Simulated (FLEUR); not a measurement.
# Magnetic state of PrIn from several starts

A self-consistent run ends on one state, which hangs on the start. Several orders of PrIn are started in FLEUR and their energies compared.

Calculated with FLEUR MaX-R8.1; PBE with U = 6 eV on Pr f; all-electron FLAPW, Dirac cores, scalar-relativistic bands.

### Step 1. The structure

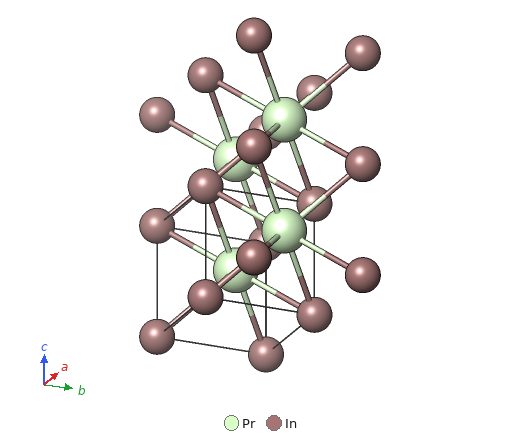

Start, viewed from a free direction; praseodymium light green, indium brown. 2×1×2 cells are drawn. Some periodic images of atoms are drawn too.

Structure file:

```cif
data_structure
_symmetry_space_group_name_H-M 'P 1'
_symmetry_Int_Tables_number 1
_cell_length_a 3.8987
_cell_length_b 3.8987
_cell_length_c 3.8987
_cell_angle_alpha 90.000
_cell_angle_beta 90.000
_cell_angle_gamma 90.000
_cell_volume 59.26
loop_
_atom_site_label
_atom_site_type_symbol
_atom_site_fract_x
_atom_site_fract_y
_atom_site_fract_z
_atom_site_occupancy
Pr1 Pr 0.50000 0.50000 0.50000 1
In2 In 0.00000 0.00000 0.00000 1
```

The cell comes from a database of computed structures and need not be the stable phase.

### Step 2. Order 1, typed as ferro +

The parallel start comes first: it shows whether parallel moments hold. A Hubbard U acts on the open shell, since semilocal functionals spread its electrons too much.

The file n_mmp_mat seeds the f occupations with whole cubic orbitals by Hund's first rule, so that the U acts from the first pass. inpgen writes inp.xml from crystal.txt; cutoffs, mixing, functional, smearing and local orbitals are then set in the file. The k list default-1 (kpts.xml, not shown) is a Γ-centred 6×6×6 mesh; where the ranks do not divide the number of points, some are split in two of half the weight.

Contents of inp.xml:

```
<?xml version="1.0" encoding="UTF-8" standalone="no"?>
<fleurInput fleurInputVersion="0.39">
   <comment>
      PrIn
   </comment>
   <calculationSetup>
      <cutoffs Kmax="3.6" Gmax="10.8" GmaxXC="10.8" numbands="0"/>
      <scfLoop itmax="130" minDistance="0.0001" maxIterBroyd="15" imix="Anderson" alpha="0.05" precondParam="0.0" spinf="2.0" sdNocoIR="T"/>
      <coreElectrons ctail="T" frcor="F" kcrel="0" coretail_lmax="0"/>
      <xcFunctional name="pbe" relativisticCorrections="F"/>
      <magnetism jspins="2"/>
      <soc l_soc="F" theta="0.0" phi="0.0" spav="F"/>
      <expertModes spex="0" secvar="F"/>
      <geometryOptimization l_f="F" forcealpha="1.0" forcemix="BFGS" epsdisp="0.00001" epsforce="0.00001"/>
      <ldaU l_linMix="F" mixParam="0.05" spinf="1.0"/>
   </calculationSetup>
   <cell>
      <bzIntegration valenceElectrons="26.0" mode="hist" fermiSmearingEnergy="0.00293995">
         <kPointListSelection listName="default-1"/>
         <xi:include xmlns:xi="http://www.w3.org/2001/XInclude" href="kpts.xml"> </xi:include>
      </bzIntegration>
      <xi:include xmlns:xi="http://www.w3.org/2001/XInclude" href="sym.xml"> </xi:include>
      <bulkLattice scale="1.0">
         <bravaisMatrix>
            <row-1>    7.3675324439878116     0.0000000000000000     0.0000000000000000</row-1>
            <row-2>    0.0000000000000000     7.3675324439878116     0.0000000000000000</row-2>
            <row-3>    0.0000000000000000     0.0000000000000000     7.3675324439878116</row-3>
         </bravaisMatrix>
      </bulkLattice>
   </cell>
   <atomSpecies>
      <species name="Praseodymi2.001" element="Pr" atomicNumber="59">
         <mtSphere radius="2.8" gridPoints="925" logIncrement="0.014"/>
         <atomicCutoffs lmax="10" lnonsphr="8"/>
         <electronConfig flipSpins="F">
            <coreConfig>(1s1/2) (2s1/2) (2p1/2) (2p3/2) (3s1/2) (3p1/2) (3p3/2) (4s1/2) (3d3/2) (3d5/2) (4p1/2) (4p3/2) (4d3/2) (4d5/2)</coreConfig>
            <valenceConfig>(5s1/2) (5p1/2) (5p3/2) (6s1/2) (4f5/2) (4f7/2)</valenceConfig>
            <stateOccupation state="(4f5/2)" spinUp="0.7862142857143" spinDown="0.4995"/>
            <stateOccupation state="(4f7/2)" spinUp="1.7142857142857" spinDown="0.0"/>
         </electronConfig>
         <energyParameters s="6" p="6" d="5" f="4"/>
         <ldaU l="3" U="6.0" J="0.0" l_amf="F"/>
         <lo type="SCLO" l="0" n="5" eDeriv="0"/>
         <lo type="SCLO" l="1" n="5" eDeriv="0"/>
      </species>
      <species name="Indium (In)" element="In" atomicNumber="49">
         <mtSphere radius="2.8" gridPoints="925" logIncrement="0.014"/>
         <atomicCutoffs lmax="10" lnonsphr="8"/>
         <electronConfig flipSpins="F">
            <coreConfig>(1s1/2) (2s1/2) (2p1/2) (2p3/2) (3s1/2) (3p1/2) (3p3/2) (4s1/2) (3d3/2) (3d5/2) (4p1/2) (4p3/2)</coreConfig>
            <valenceConfig>(5s1/2) (4d3/2) (4d5/2) (5p1/2) (5p3/2)</valenceConfig>
            <stateOccupation state="(5p1/2)" spinUp="0.166667" spinDown="0.166667"/>
            <stateOccupation state="(5p3/2)" spinUp="0.333333" spinDown="0.333333"/>
         </electronConfig>
         <energyParameters s="5" p="5" d="5" f="4"/>
         <lo type="SCLO" l="2" n="4" eDeriv="0"/>
      </species>
   </atomSpecies>
   <atomGroups>
      <atomGroup species="Praseodymi2.001">
         <relPos label="                   1">1.000/2.000 1.000/2.000 1.000/2.000</relPos>
         <force calculate="T" relaxXYZ="TTT"/>
      </atomGroup>
      <atomGroup species="Indium (In)">
         <relPos label="                   2">.0000000000 .0000000000 .0000000000</relPos>
         <force calculate="T" relaxXYZ="TTT"/>
      </atomGroup>
   </atomGroups>
   <output dos="F" band="F" slice="F">
      <bandDOS minEnergy="-.5*Htr" maxEnergy="0.5*Htr" sigma="0.015" storeEVData="T"/>
      <plotting iplot="0" polar="F">
         <plot TwoD="T" vec1="  1.0  0.0  0.0" vec2="  0.0  1.0  0.0" vec3="  0.0  0.0  1.0" zero="  0.0  0.0  0.0" file="plot"/>
      </plotting>
      <moessbauerParams electricFieldGradient="F" isomerShift="F" coreHyperfine="F" valenceHyperfine="F"/>
   </output>
</fleurInput>
```

Contents of crystal.txt:

```
PrIn
&input film=F cartesian=F /
3.89873027000  0.00000000000  0.00000000000
0.00000000000  3.89873027000  0.00000000000
0.00000000000  0.00000000000  3.89873027000
1.8897261246
1.0 1.0 1.0

2
59 0.50000000000  0.50000000000  0.50000000000 : 2.001
49 0.00000000000  0.00000000000  0.00000000000

&kpt div1=6 div2=6 div3=6 gamma=T /
```

The run is started by

```bash
> OMP_NUM_THREADS=1 inpgen -f crystal.txt > inpgen.log  # inp.xml is then edited as shown
> OMP_NUM_THREADS=1 mpirun -n 4 fleur_MPI > fleur.log
```

Log:

```text
Welcome to FLEUR        (www.flapw.de)
      MaX-Release 8.1          (www.max-centre.eu)

 ========== k-point set info ==========
 Selected k-point list: default-1
 k-point list type: mesh
 6 x 6 x 6
 Number of k points: 20

 ------------Calculation Setup---------------------------
 Number of MPI-tasks      :            4
 Number of PE/node        :            4
 Number of OMP-threads    :            1
 k-points in parallel     :            4
 pe's per k-point         :            1
 No of k-point loops      :            5
 Eigenvalue solver        :       lapack
 Number of basis functions:          342
 Approximate size of matrices (H+S) per k-point:         0.002 GB
 --------------------------------------------------------
 Iteration:     1   Distance:      26.43546491 me/bohr^3
 Iteration:     2   Distance:      19.29076016 me/bohr^3
 Iteration:     3   Distance:      16.25577949 me/bohr^3
 Iteration:     4   Distance:      69.91423445 me/bohr^3
 Iteration:     5   Distance:      64.83737365 me/bohr^3
 Iteration:     6   Distance:      68.23391206 me/bohr^3
 Iteration:     7   Distance:      14.97826830 me/bohr^3
 Iteration:     8   Distance:      11.39678357 me/bohr^3
 Iteration:     9   Distance:       7.68572112 me/bohr^3
 Iteration:    10   Distance:       8.09351190 me/bohr^3
[... 11 iterations left out ...]
 Iteration:    22   Distance:       0.05106426 me/bohr^3
 Iteration:    23   Distance:       0.15933251 me/bohr^3
 Iteration:    24   Distance:       0.03393630 me/bohr^3
 Iteration:    25   Distance:       0.00860952 me/bohr^3
 Iteration:    26   Distance:       0.00818981 me/bohr^3
 Iteration:    27   Distance:       0.00107882 me/bohr^3
 Iteration:    28   Distance:       0.00126333 me/bohr^3
 Iteration:    29   Distance:       0.00024150 me/bohr^3
 Iteration:    30   Distance:       0.00015554 me/bohr^3
 Iteration:    31   Distance:       0.00006090 me/bohr^3

 ********************************************************************
 Run finished successfully
 Stop message:
   all done
 ********************************************************************

--- out.xml (last complete iteration) ---
<iteration numberForCurrentRun="   31" overallNumber="   31">
         [... left out ...]
         <bandgap value="0.0099285990" units="eV"/>
         <sumValenceSingleParticleEnergies value="-4.5347254706" units="Htr"/>
         <FermiEnergy value="0.3138145395" units="Htr"/>
         <valenceDensity>
            <mtCharges spin="1">
               <mtCharge atomType="1" total="6.3953727" s="1.0447251" p="2.8802825" d="0.4180539" f="2.0516585"/>
               <mtCharge atomType="2" total="5.9001661" s="0.5305606" p="0.4067573" d="4.9571240" f="0.0044653"/>
            </mtCharges>
            <mtCharges spin="2">
               <mtCharge atomType="1" total="4.3330056" s="1.0409214" p="2.8734893" d="0.3993832" f="0.0185704"/>
               <mtCharge atomType="2" total="5.9304998" s="0.5377906" p="0.4326429" d="4.9550983" f="0.0039266"/>
            </mtCharges>
            <spinDependentCharge spin="1" total="14.0213066" interstitial="1.7257678" mtSpheres="12.2955388"/>
            <spinDependentCharge spin="2" total="11.9786934" interstitial="1.7151879" mtSpheres="10.2635055"/>
            <totalCharge value="26.0000000000"/>
         </valenceDensity>
         [... left out ...]
         <allElectronCharges>
            <spinDependentCharge spin="1" total="55.0213066" interstitial="1.7263782" mtSpheres="53.2949284"/>
            <spinDependentCharge spin="2" total="52.9786933" interstitial="1.7158026" mtSpheres="51.2628908"/>
            <totalCharge value="107.9999999686"/>
         </allElectronCharges>
         <magneticMomentsInMTSpheres units="muBohr">
            <globalMagMoment atomType="1" vec="0.00000   0.00000   2.06237"/>
            <localMagMoment atomType="1" vec="0.00000   0.00000   2.06237"/>
            <globalMagMoment atomType="2" vec="0.00000   0.00000  -0.03033"/>
            <localMagMoment atomType="2" vec="0.00000   0.00000  -0.03033"/>
         </magneticMomentsInMTSpheres>
         <moessbauerParams unitsHFF="kG" unitsIS="e/bohr^3" unitsEFG="Htr/bohr^2">
         </moessbauerParams>
         <totalEnergy value="   -15126.0172312988" units="Htr">
            <sumOfEigenvalues value="    -9241.6136857400">
               <coreElectrons value="-9237.0789602694"/>
               <valenceElectrons value="-4.5347254706"/>
            </sumOfEigenvalues>
            <densityCoulombPotentialIntegral value="-24873.7546400624"/>
            <densityEffectivePotentialIntegral value="-25365.6242830136"/>
            <chargeDenXCDenIntegral value="-376.7143489071"/>
            <FockExchangeEnergyValence value="0.0000000000"/>
            <FockExchangeEnergyCore value="0.0000000000"/>
            <atomTypeDependentContributions atomType="1">
               <electronNucleiInteractionDifferentMTs value="11255.8567569618"/>
               <MadelungTerm value="-30.5671212893"/>
            </atomTypeDependentContributions>
            <atomTypeDependentContributions atomType="2">
               <electronNucleiInteractionDifferentMTs value="7131.9714450850"/>
               <MadelungTerm value="-18.1882375064"/>
            </atomTypeDependentContributions>
            <dftUCorrection value="-0.1474012083"/>
            <tkbTimesEntropy value="0.0055083488"/>
            <freeEnergy value="-15126.0227396476"/>
            <extrapolationTo0K value="-15126.0199854732"/>
         </totalEnergy>
         <ldaUDensityMatrix>
            <densityMatrixFor spin="1" atomType="1" uIndex="1" l="3" U="6.00000000" J="0.00000000">
               (+0.13465,+0.00000) (+0.00000,+0.00000) (+0.00000,+0.00000) (+0.00000,+0.00000) (-0.17176,+0.00000) (+0.00000,+0.00000) (+0.00000,+0.00000)
               (+0.00000,+0.00000) (+0.66704,+0.00000) (+0.00000,+0.00000) (+0.00000,+0.00000) (+0.00000,+0.00000) (-0.31066,+0.00000) (+0.00000,+0.00000)
               (+0.00000,+0.00000) (+0.00000,+0.00000) (+0.22334,+0.00000) (+0.00000,+0.00000) (+0.00000,+0.00000) (+0.00000,+0.00000) (-0.17176,+0.00000)
               (+0.00000,+0.00000) (+0.00000,+0.00000) (+0.00000,+0.00000) (+0.00160,+0.00000) (+0.00000,+0.00000) (+0.00000,+0.00000) (+0.00000,+0.00000)
               (-0.17176,+0.00000) (+0.00000,+0.00000) (+0.00000,+0.00000) (+0.00000,+0.00000) (+0.22334,+0.00000) (+0.00000,+0.00000) (+0.00000,+0.00000)
               (+0.00000,+0.00000) (-0.31066,+0.00000) (+0.00000,+0.00000) (+0.00000,+0.00000) (+0.00000,+0.00000) (+0.66704,+0.00000) (+0.00000,+0.00000)
               (+0.00000,+0.00000) (+0.00000,+0.00000) (-0.17176,+0.00000) (+0.00000,+0.00000) (+0.00000,+0.00000) (+0.00000,+0.00000) (+0.13465,+0.00000)
            </densityMatrixFor>
            <densityMatrixFor spin="2" atomType="1" uIndex="1" l="3" U="6.00000000" J="0.00000000">
               (+0.00231,+0.00000) (+0.00000,+0.00000) (+0.00000,+0.00000) (+0.00000,+0.00000) (-0.00137,+0.00000) (+0.00000,+0.00000) (+0.00000,+0.00000)
               (+0.00000,+0.00000) (+0.00334,+0.00000) (+0.00000,+0.00000) (+0.00000,+0.00000) (+0.00000,+0.00000) (+0.00073,+0.00000) (+0.00000,+0.00000)
               (+0.00000,+0.00000) (+0.00000,+0.00000) (+0.00301,+0.00000) (+0.00000,+0.00000) (+0.00000,+0.00000) (+0.00000,+0.00000) (-0.00137,+0.00000)
               (+0.00000,+0.00000) (+0.00000,+0.00000) (+0.00000,+0.00000) (+0.00125,+0.00000) (+0.00000,+0.00000) (+0.00000,+0.00000) (+0.00000,+0.00000)
               (-0.00137,+0.00000) (+0.00000,+0.00000) (+0.00000,+0.00000) (+0.00000,+0.00000) (+0.00301,+0.00000) (+0.00000,+0.00000) (+0.00000,+0.00000)
               (+0.00000,+0.00000) (+0.00073,+0.00000) (+0.00000,+0.00000) (+0.00000,+0.00000) (+0.00000,+0.00000) (+0.00334,+0.00000) (+0.00000,+0.00000)
               (+0.00000,+0.00000) (+0.00000,+0.00000) (-0.00137,+0.00000) (+0.00000,+0.00000) (+0.00000,+0.00000) (+0.00000,+0.00000) (+0.00231,+0.00000)
            </densityMatrixFor>
         </ldaUDensityMatrix>
         <ldaUDensityMatrixConvergence>
            <distance spin="1" distance="0.000004"/>
            <distance spin="2" distance="0.000000"/>
         </ldaUDensityMatrixConvergence>
         <densityConvergence units="me/bohr^3">
            <chargeDensity spin="1" distance="0.0000424542"/>
            <chargeDensity spin="2" distance="0.0000341234"/>
            <overallChargeDensity distance="0.0000471661"/>
            <spinDensity distance="0.0000609007"/>
         </densityConvergence>
      </iteration>
```

Wall time 22 s (4 MPI ranks of AMD EPYC 9R14 (Zen 4), shared host); peak memory 0.28 GiB.

Spin moment in the muffin-tin sphere by atom:

| atom | spin moment in the muffin-tin sphere (μB) |
| --- | --- |
| Pr1 | 2.06 |
| In2 | -0.03 |

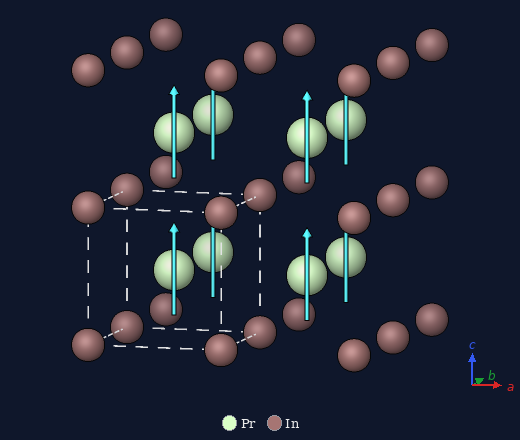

Spin moment in the muffin-tin sphere as arrows, the longest 2.06 μB. Up and down stand for the sign. Arrows give size and sign along the axis of quantisation, drawn up and down the page. 2×2×2 cells are drawn. Some periodic images of atoms are drawn too.

This step gave:

```yaml
free_energy: -411600.0471 eV
program_s_band_gap_on_this_mesh_in_a_metal_only_a_level_spacing: 0.009929 eV
magnetization: 2.043 μB
final_state: ferromagnetic
```

After 31 cycles the largest moment stands at 2.06 μB.

(Continued in part 2 of 2.)

[Logs and program files are shortened in this print: banners, set-up blocks, solver, clock and traceback lines can be left out without a mark of their own.]

[Logs are printed without paths, hosts, clocks, repeated set-up lines and the standing remarks that a program may print on its own settings, such as how far it seeks lower states.]

[Hosts, paths, dates, database ids (printed as entryN), source tags and the programs' standing remarks are cut or masked in the printed files.]

[Where a cell is said to come from a database of computed structures, the database is the Materials Project.]
